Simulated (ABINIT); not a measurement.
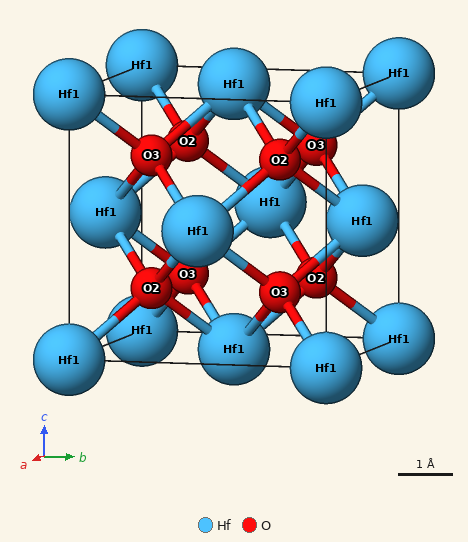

Fig. 1: The input geometry (ball-and-stick view of the cell 4 times as large as that of the calculation, set on its symmetry axes, seen slightly off an axis; atoms are numbered from 1 in the order of the input). An atom can appear more than once, as a periodic image. Near neighbours in the periodic cell (some may lie outside the picture): Hf has 8 O at 2.15 Å; O has 4 Hf at 2.15 Å.

**HfO$_{2}$: effective mass calculation (part 1 of 3)**

HfO$_{2}$ (3 atoms in the cell), computed with Kohn-Sham DFT of a periodic cell, LDA, PseudoDojo NC SR LDA v0.4.1 standard, no spin polarisation (ABINIT 10.8.3).

The structure derives from an entry of the Crystallography Open Database.

## The program's output
```
.Version 10.8.3 of ABINIT
 DATASET    1 : space group Fm -3 m (#225); Bravais cF (face-center cubic)
================================================================================
 Values of the parameters that define the memory need for DATASET  1.
     intxc =       0    ionmov =       0      iscf =       7    lmnmax =       8
     lnmax =       8     mgfft =      40  mpssoang =       4    mqgrid =    3001
     natom =       3  nloc_mem =       1    nspden =       1   nspinor =       1
    nsppol =       1      nsym =      48    n1xccc =    2501    ntypat =       2
    occopt =       1   xclevel =       1
       mpw =        2695          nfft =       64000          nkpt =          16
================================================================================
================================================================================

 DATASET    2 : space group Fm -3 m (#225); Bravais cF (face-center cubic)
================================================================================
 Values of the parameters that define the memory need for DATASET  2.
     intxc =       0    ionmov =       0      iscf =      -2    lmnmax =       8
     lnmax =       8     mgfft =      40  mpssoang =       4    mqgrid =    3001
     natom =       3  nloc_mem =       1    nspden =       1   nspinor =       1
    nsppol =       1      nsym =      48    n1xccc =    2501    ntypat =       2
    occopt =       1   xclevel =       1
       mpw =        2733          nfft =       64000          nkpt =           2
================================================================================
================================================================================

 DATASET    3 : space group Fm -3 m (#225); Bravais cF (face-center cubic)
================================================================================
 Values of the parameters that define the memory need for DATASET  3 (RF).
     intxc =       0      iscf =      -3    lmnmax =      32     lnmax =       8
     mgfft =      40  mpssoang =       4    mqgrid =    3001     natom =       3
  nloc_mem =       1    nspden =       1   nspinor =       1    nsppol =       1
      nsym =      48    n1xccc =    2501    ntypat =       2    occopt =       1
   xclevel =       1
      nfft =       64000          nkpt =           2
================================================================================
================================================================================

--------------------------------------------------------------------------------
------------- Echo of variables that govern the present computation ------------
--------------------------------------------------------------------------------
 -outvars: echo values of preprocessed input variables --------
            acell      6.6304579393E+00  6.6304579393E+00  6.6304579393E+00 Bohr
              amu      1.78490000E+02  1.59994000E+01
          chkprim           0
      chksymtnons           0
           diemac      6.00000000E+00
             ecut      4.20000000E+01 Hartree
           ecutsm      5.00000000E-01 Hartree
           getden1          0
           getden2          1
           getden3          1
           getwfk1          0
           getwfk2          0
           getwfk3          2
             iscf1          7
             iscf2         -2
             iscf3         -3
              ixc           7
           jdtset        1    2    3
           kptopt1          1
           kptopt2          0
           kptopt3          0
         kptrlatt        6    0    0      0    6    0      0    0    6
          kptrlen1     3.97827476E+01
          kptrlen2     3.00000000E+01
          kptrlen3     3.00000000E+01
            natom           3
            nband1         12
            nband2         18
            nband3         18
           nbdbuf1          0
           nbdbuf2          2
           nbdbuf3          2
           ndtset           3
            ngfft          40      40      40
             nkpt1         16
             nkpt2          2
             nkpt3          2
             nqpt1          0
             nqpt2          0
             nqpt3          1
            nstep1         80
            nstep2        200
            nstep3        200
             nsym          48
           ntypat           2
        optdriver1          0
        optdriver2          0
        optdriver3          1
           prtden1          1
           prtden2          1
           prtden3          0
        prtebands           0
           prteig           0
            prtwf1          0
            prtwf2          1
            prtwf3          0
           rfelfd1          0
           rfelfd2          0
           rfelfd3          2
            rprim      0.0000000000E+00  7.0710678120E-01  7.0710678120E-01
                       7.0710678120E-01  0.0000000000E+00  7.0710678120E-01
                       7.0710678120E-01  7.0710678120E-01  0.0000000000E+00
           shiftk1     0.00000000E+00  0.00000000E+00  0.00000000E+00
           shiftk2     5.00000000E-01  5.00000000E-01  5.00000000E-01
           shiftk3     5.00000000E-01  5.00000000E-01  5.00000000E-01
          spgroup         225
           tolsym      1.00000000E-06
           tolvrs1     1.00000000E-14
           tolvrs2     0.00000000E+00
           tolvrs3     0.00000000E+00
           tolwfr1     0.00000000E+00
           tolwfr2     1.00000000E-20
           tolwfr3     1.00000000E-20
            typat      1  2  2
           useylm1          0
           useylm2          0
           useylm3          1
           xangst      0.0000000000E+00  0.0000000000E+00  0.0000000000E+00
                       3.7215248075E+00  3.7215248075E+00  3.7215248075E+00
                       1.2405082692E+00  1.2405082692E+00  1.2405082692E+00
            xcart      0.0000000000E+00  0.0000000000E+00  0.0000000000E+00
                       7.0326626570E+00  7.0326626570E+00  7.0326626570E+00
                       2.3442208857E+00  2.3442208857E+00  2.3442208857E+00
             xred      0.0000000000E+00  0.0000000000E+00  0.0000000000E+00
                       7.5000000000E-01  7.5000000000E-01  7.5000000000E-01
                       2.5000000000E-01  2.5000000000E-01  2.5000000000E-01
            znucl       72.00000    8.00000

================================================================================

 chkinp: Checking input parameters for consistency, jdtset=   1.

 chkinp: Checking input parameters for consistency, jdtset=   2.

 chkinp: Checking input parameters for consistency, jdtset=   3.

================================================================================
== DATASET  1 ==================================================================

--- !DatasetInfo
iteration_state: {dtset: 1, }
dimensions: {natom: 3, nkpt: 16, mband: 12, nsppol: 1, nspinor: 1, nspden: 1, mpw: 2695, }
cutoff_energies: {ecut:  42.0, pawecutdg:  -1.0, }
electrons: {nelect:   2.40000000E+01, charge:   0.00000000E+00, occopt:   1.00000000E+00, tsmear:   1.00000000E-02, }
meta: {optdriver: 0, ionmov: 0, optcell: 0, iscf: 7, paral_kgb: 0, }
...

 Exchange-correlation functional for the present dataset will be:
  LDA: Perdew-Wang 92 LSD fit to Ceperley-Alder data - ixc=7
  J.P.Perdew and Y.Wang, PRB 45, 13244 (1992)

 Real(R)+Recip(G) space primitive vectors, cartesian coordinates (Bohr,Bohr^-1):
 R(1)=  0.0000000  4.6884418  4.6884418  G(1)= -0.1066452  0.1066452  0.1066452
 R(2)=  4.6884418  0.0000000  4.6884418  G(2)=  0.1066452 -0.1066452  0.1066452
 R(3)=  4.6884418  4.6884418  0.0000000  G(3)=  0.1066452  0.1066452 -0.1066452
 Unit cell volume ucvol=  2.0611784E+02 bohr^3
 Angles (23,13,12)=  6.00000000E+01  6.00000000E+01  6.00000000E+01 degrees

 getcut: wavevector=  0.0000  0.0000  0.0000  ngfft=  40  40  40
         ecut(hartree)=     42.000   => boxcut(ratio)=   2.06789

--- Pseudopotential description ------------------------------------------------
- pspini: atom type   1  psp file is ./Hf.upf
  72.00000  12.00000  180309                  znucl, zion, pspdat
12 -1012 3 -1 1618                            pspcod,pspxc,lmax,lloc,mmax
     nproj     2     2     2     2

- pspini: atom type   2  psp file is ./O.upf
   8.00000   6.00000  201201                  znucl, zion, pspdat
12 -1012 2 -1 926                             pspcod,pspxc,lmax,lloc,mmax
     nproj     2     2     1     0

   8.27749700E+02                                ecore*ucvol(ha*bohr**3)
--------------------------------------------------------------------------------

================================================================================

--- !BeginCycle
iteration_state: {dtset: 1, }
solver: {iscf: 7, nstep: 80, nline: 4, wfoptalg: 0, }
tolerances: {tolvrs: 1.00E-14, }
...

     iter   Etot(hartree)      deltaE(h)  residm     vres2
 ETOT  1  -89.432811625404    -8.943E+01 3.431E-01 1.087E+03
 ETOT  2  -89.278481100755     1.543E-01 1.385E-02 1.806E+03
 ETOT  3  -89.702929693970    -4.244E-01 8.486E-03 3.869E+01
 ETOT  4  -89.709961058606    -7.031E-03 1.943E-04 1.343E+00
 ETOT  5  -89.710240170823    -2.791E-04 1.011E-05 1.225E-03
 ETOT  6  -89.710240600591    -4.298E-07 2.445E-07 5.607E-05
 ETOT  7  -89.710240604568    -3.976E-09 2.661E-08 2.749E-05
 ETOT  8  -89.710240611626    -7.058E-09 7.549E-10 7.284E-08
 ETOT  9  -89.710240611670    -4.425E-11 8.786E-11 3.491E-09
 ETOT 10  -89.710240611673    -2.899E-12 2.272E-12 1.181E-10
 ETOT 11  -89.710240611672     1.279E-12 2.857E-13 2.988E-12
 ETOT 12  -89.710240611670     2.061E-12 2.143E-14 2.825E-14
 ETOT 13  -89.710240611670    -7.105E-14 2.642E-15 2.752E-15

 At SCF step   13       vres2   =  2.75E-15 < tolvrs=  1.00E-14 =>converged.

 Cartesian components of stress tensor (hartree/bohr^3)
  sigma(1 1)=  1.13698837E-08  sigma(3 2)=  0.00000000E+00
  sigma(2 2)=  1.13698837E-08  sigma(3 1)=  0.00000000E+00
  sigma(3 3)=  1.13698837E-08  sigma(2 1)=  0.00000000E+00

--- !ResultsGS
iteration_state: {dtset: 1, }
comment   : Summary of ground state results
lattice_vectors:
- [  0.0000000,   4.6884418,   4.6884418, ]
- [  4.6884418,   0.0000000,   4.6884418, ]
- [  4.6884418,   4.6884418,   0.0000000, ]
lattice_lengths: [   6.63046,    6.63046,    6.63046, ]
lattice_angles: [ 60.000,  60.000,  60.000, ] # degrees, (23, 13, 12)
lattice_volume:   2.0611784E+02
convergence: {deltae: -7.105E-14, res2:  2.752E-15, residm:  2.642E-15, diffor: null, }
etotal    :  -8.97102406E+01
entropy   :   0.00000000E+00
fermie    :   3.12241300E-01
cartesian_stress_tensor: # hartree/bohr^3
- [  1.13698837E-08,   0.00000000E+00,   0.00000000E+00, ]
- [  0.00000000E+00,   1.13698837E-08,   0.00000000E+00, ]
- [  0.00000000E+00,   0.00000000E+00,   1.13698837E-08, ]
pressure_GPa:  -3.3451E-04
xred      :
- [  0.0000E+00,   0.0000E+00,   0.0000E+00, Hf]
- [  7.5000E-01,   7.5000E-01,   7.5000E-01,  O]
- [  2.5000E-01,   2.5000E-01,   2.5000E-01,  O]
cartesian_forces: # hartree/bohr
- [ -0.00000000E+00,  -0.00000000E+00,  -0.00000000E+00, ]
- [ -0.00000000E+00,  -0.00000000E+00,  -0.00000000E+00, ]
- [ -0.00000000E+00,  -0.00000000E+00,  -0.00000000E+00, ]
force_length_stats: {min:   0.00000000E+00, max:   0.00000000E+00, mean:   0.00000000E+00, }
...

 Integrated electronic density in atomic spheres:
 ------------------------------------------------
 Atom  Sphere_radius  Integrated_density
    1        2.00000          8.33910898
    2        2.00000          6.39769343
    3        2.00000          6.39769343
================================================================================

 ----iterations are completed or convergence reached----

 Mean square residual over all n,k,spin=   18.908E-18; max=  26.418E-16
 reduced coordinates (array xred) for    3 atoms
       0.000000000000      0.000000000000      0.000000000000
       0.750000000000      0.750000000000      0.750000000000
       0.250000000000      0.250000000000      0.250000000000
 rms dE/dt=  0.0000E+00; max dE/dt=  0.0000E+00; dE/dt below (all hartree)
    1       0.000000000000      0.000000000000      0.000000000000
    2       0.000000000000      0.000000000000      0.000000000000
    3       0.000000000000      0.000000000000      0.000000000000

 cartesian coordinates (angstrom) at end:
    1      0.00000000000000     0.00000000000000     0.00000000000000
    2      3.72152480753383     3.72152480753383     3.72152480753383
    3      1.24050826917794     1.24050826917794     1.24050826917794

 cartesian forces (hartree/bohr) at end:
    1     -0.00000000000000    -0.00000000000000    -0.00000000000000
    2     -0.00000000000000    -0.00000000000000    -0.00000000000000
    3     -0.00000000000000    -0.00000000000000    -0.00000000000000
 frms,max,avg= 0.0000000E+00 0.0000000E+00   0.000E+00  0.000E+00  0.000E+00 h/b

 cartesian forces (eV/Angstrom) at end:
    1     -0.00000000000000    -0.00000000000000    -0.00000000000000
    2     -0.00000000000000    -0.00000000000000    -0.00000000000000
    3     -0.00000000000000    -0.00000000000000    -0.00000000000000
 frms,max,avg= 0.0000000E+00 0.0000000E+00   0.000E+00  0.000E+00  0.000E+00 e/A
 length scales=  6.630457939300  6.630457939300  6.630457939300 bohr
              =  3.508687236948  3.508687236948  3.508687236948 angstroms
 Fermi (or HOMO) energy (hartree) =   0.31224   Average Vxc (hartree)=  -0.48090
 Eigenvalues (hartree) for nkpt=  16  k points:
 kpt#   1, nband= 12, wtk=  0.00463, kpt=  0.0000  0.0000  0.0000 (reduced coord)
  -1.91870   -0.76269   -0.76269   -0.76269   -0.37989   -0.24969    0.09873    0.09873
   0.09873    0.28844    0.28844    0.28844
 prteigrs : prtvol=0 or 1, do not print more k-points.

--- !EnergyTerms
iteration_state     : {dtset: 1, }
comment             : Components of total free energy in Hartree
kinetic             :  3.69531769965299E+01
hartree             :  1.32216901523457E+01
xc                  : -2.25458348597656E+01
Ewald energy        : -6.93059975187702E+01
psp_core            :  4.01590523964995E+00
local_psp           : -4.91394985411283E+01
non_local_psp       : -2.90968208053147E+00
total_energy        : -8.97102406116701E+01
total_energy_eV     : -2.44114000750405E+03
band_energy         : -7.32108857925696E+00
...

 Cartesian components of stress tensor (hartree/bohr^3)
  sigma(1 1)=  1.13698837E-08  sigma(3 2)=  0.00000000E+00
  sigma(2 2)=  1.13698837E-08  sigma(3 1)=  0.00000000E+00
  sigma(3 3)=  1.13698837E-08  sigma(2 1)=  0.00000000E+00

-Cartesian components of stress tensor (GPa)         [Pressure= -3.3451E-04 GPa]
- sigma(1 1)=  3.34513527E-04  sigma(3 2)=  0.00000000E+00
- sigma(2 2)=  3.34513527E-04  sigma(3 1)=  0.00000000E+00
- sigma(3 3)=  3.34513527E-04  sigma(2 1)=  0.00000000E+00

================================================================================
== DATASET  2 ==================================================================

--- !DatasetInfo
iteration_state: {dtset: 2, }
dimensions: {natom: 3, nkpt: 2, mband: 18, nsppol: 1, nspinor: 1, nspden: 1, mpw: 2733, }
cutoff_energies: {ecut:  42.0, pawecutdg:  -1.0, }
electrons: {nelect:   2.40000000E+01, charge:   0.00000000E+00, occopt:   1.00000000E+00, tsmear:   1.00000000E-02, }
meta: {optdriver: 0, ionmov: 0, optcell: 0, iscf: -2, paral_kgb: 0, }
...

 mkfilename : getden/=0, take file _DEN from output of DATASET   1.

 Exchange-correlation functional for the present dataset will be:
  LDA: Perdew-Wang 92 LSD fit to Ceperley-Alder data - ixc=7
  J.P.Perdew and Y.Wang, PRB 45, 13244 (1992)

 Real(R)+Recip(G) space primitive vectors, cartesian coordinates (Bohr,Bohr^-1):
 R(1)=  0.0000000  4.6884418  4.6884418  G(1)= -0.1066452  0.1066452  0.1066452
 R(2)=  4.6884418  0.0000000  4.6884418  G(2)=  0.1066452 -0.1066452  0.1066452
 R(3)=  4.6884418  4.6884418  0.0000000  G(3)=  0.1066452  0.1066452 -0.1066452
 Unit cell volume ucvol=  2.0611784E+02 bohr^3
 Angles (23,13,12)=  6.00000000E+01  6.00000000E+01  6.00000000E+01 degrees

 getcut: wavevector=  0.0000  0.0000  0.0000  ngfft=  40  40  40
         ecut(hartree)=     42.000   => boxcut(ratio)=   2.06789
--------------------------------------------------------------------------------

================================================================================
 Non-SCF case, kpt    1 ( -0.42857  0.42857  0.00000), residuals and eigenvalues=
  2.51E-21  5.73E-21  4.43E-21  5.70E-21  1.58E-21  7.19E-21  7.89E-21  7.00E-21
  5.00E-21  3.70E-21  7.77E-21  4.80E-21  6.65E-21  5.51E-21  9.48E-21  5.86E-21
  1.07E-20  1.14E-07
 -1.9177E+00 -7.8409E-01 -7.7101E-01 -7.6850E-01 -3.0607E-01 -2.8498E-01
  6.4349E-02  1.6856E-01  1.7981E-01  2.4041E-01  2.5420E-01  3.0860E-01
  4.6280E-01  5.2220E-01  5.8126E-01  6.2073E-01  6.3565E-01  8.1784E-01
 Non-SCF case, kpt    2 (  0.00000  0.00000  0.00000), residuals and eigenvalues=
  2.83E-21  1.54E-21  5.45E-21  2.07E-21  9.78E-21  3.67E-21  1.79E-21  3.77E-21
  1.74E-21  7.75E-21  2.28E-21  8.18E-21  4.02E-21  1.30E-21  3.79E-21  5.97E-22
  7.46E-21  4.18E-21
 -1.9187E+00 -7.6269E-01 -7.6269E-01 -7.6269E-01 -3.7989E-01 -2.4969E-01
  9.8725E-02  9.8725E-02  9.8725E-02  2.8844E-01  2.8844E-01  2.8844E-01
  4.5546E-01  4.5546E-01  5.4094E-01  7.2470E-01  7.2470E-01  7.2470E-01
```

Cost: the ABINIT run behind this (3 atoms in its input) took 43 s (wall time) on one thread of Arm Neoverse V1. Launch command: `abinit run.abi > log 2>&1`. The host was shared, so the time is rough.
